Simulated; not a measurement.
# KMnF3, mode at Γ of 53.8i cm⁻¹, pattern of space group no. 148: energy from the parent against largest atomic shift, fitted and tested on a withheld row

System: KMnF3, mode at Γ of 53.8i cm⁻¹, pattern of space group no. 148, 2 K, 2 Mn and 6 F in the cell. Cell as run: a = 5.890, b = 5.890, c = 5.890 Å, angles 90.0, 60.0, 60.0°, 10 atoms. From the study “KMnF3 (Pm-3m): following an unstable mode”.

Method: DFT PBEsol, scalar-relativistic, plane waves, PAW; PAW set soft_1. Settings shared by all rows: cutoff 420 eV, Gaussian occupations, smearing width 0.02 eV. Of the 3 patterns followed to their end from this parent, this one ends 0.187 meV/atom above the lowest, I4/mcm. Another end point lies within 1 meV/atom; how such a difference moves with mesh and cutoff was not tested. Each path keeps the symmetry of its pattern, so a lower phase may lie along a pattern not tried.

The table, with one value held back:

```
largest atomic shift (Å)  energy from the parent (meV/atom)
                       0                               0.00
                    0.04                              -0.10
                    0.08                              -0.35
                    0.14                                  ?
                    0.22                              -1.04
                    0.32                               2.20
                    0.45                              20.53
```

Q: Fit the rows given and predict the energy from the parent at largest atomic shift = 0.14 Å.

**Law.** Measured from the parent, where it is zero, the energy is expanded in even powers of the amplitude, as for a mode whose two signs are alike. In symbols, E = c2 u² + c4 u⁴ + c6 u⁶, with energy from the parent in meV/atom.

**Fit.** Least squares on 5 rows gives c2 = -59.9357, c4 = 793.579 and c6 = 15.0844.

```
largest atomic shift (Å)  computed     fit  computed − fit
                    0.04     -0.10  -0.094          -0.006
                    0.08     -0.35  -0.351           0.001
                    0.22     -1.04  -1.040           0.000
                    0.32      2.20   2.200           0.000
                    0.45     20.53  20.530           0.000
```

The quadratic term is negative, so the parent is unstable along this mode; the fit's minimum lies at u = 0.194 Å, 1.13 meV/atom down.

**Prediction.** At largest atomic shift = 0.14 Å the law predicts -0.870 meV/atom. The computed value is -0.88 meV/atom, 0.010 below the prediction. The row lies between fitted rows, so this is an interpolation. The miss is 3.7 times the rms residual of the fit, 0.003.

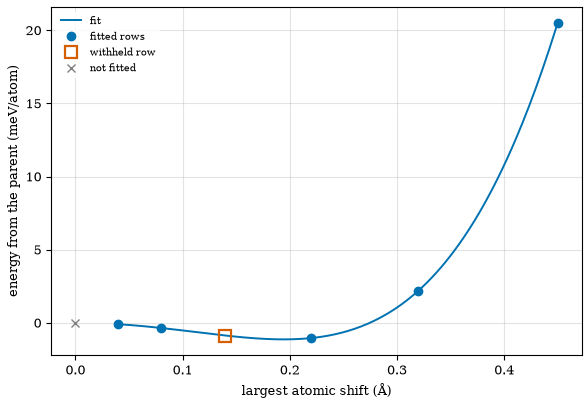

The rows, the fitted law and the withheld row.

Wall times in the study that this comes from, which may hold more runs than are used here (PBEsol, spin-polarised, KMnF3, cutoff 420 eV), all on 4 threads of Intel Xeon Platinum 8375C at 2.90GHz (Ice Lake), shared host:

| run | atoms | k-mesh | runs | wall time |
| --- | --- | --- | --- | --- |
| SCF | 5 | 8×8×8 | 1 | 5 s |
| SCF | 10 | 8×8×8 | 15 | 5.8 to 32 s each |
| SCF | 10 | 8×8×4 | 1 | 9.2 s |
| SCF | 10 | 4×4×4 | 1 | 1.9 s |
| cell relaxation | 10 | 6×6×6 | 1 | 17 s |
| cell relaxation | 10 | 8×8×8 | 3 | 10 s to 2.4 min each |
| DFPT phonons | 10 | 8×8×8 | 1 | 20 min |

[Logs are printed without paths, hosts, clocks, repeated set-up lines and the standing remarks that a program may print on its own settings, such as how far it seeks lower states.]

[Hosts, paths, dates, database ids (printed as entryN), source tags and the programs' standing remarks are cut or masked in the printed files.]
